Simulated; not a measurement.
# Counting the atoms in a cell of PdS₂

PdS₂ in the orthorhombic space group Pbca, with a = 5.481 Å, b = 5.563 Å and c = 7.499 Å. Cell and atoms were relaxed with r²SCAN with rVV10 dispersion.

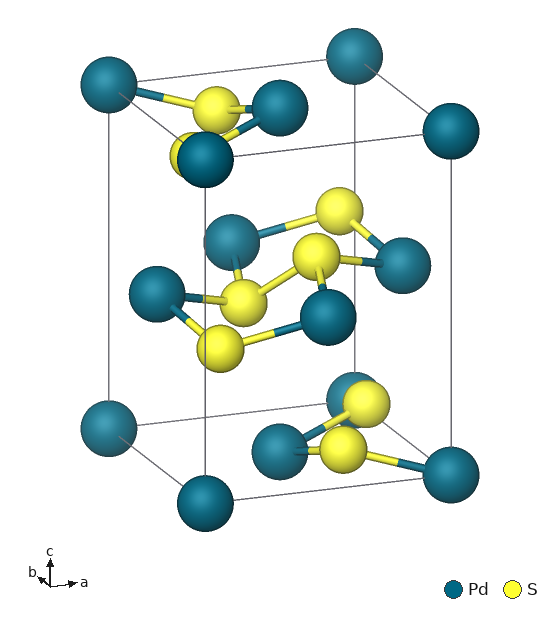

An atom on a face belongs half to this cell, one on an edge a quarter and one at a corner an eighth, since the neighbouring cells share it. That gives:

| element | place | drawn | share of each | atoms |
| --- | --- | --- | --- | --- |
| Pd | at a corner | 8 | 1/8 | 1 |
| Pd | on a face | 6 | 1/2 | 3 |
| S | inside | 8 | 1 | 8 |

So the cell holds 4 Pd and 8 S, which is four formula units of PdS₂.

Its volume is 228.67 Å³ and the atoms in it weigh 682.16 u, so the density is 682.16 × 1.6605 / 228.67 = 4.95 g/cm³.

The run (cell relaxation, r2SCAN+rVV10, PdS2, 12 atoms, k-mesh 6×6×4, cutoff 500 eV) took 96 s on 8 threads of Arm Neoverse V1, shared host.
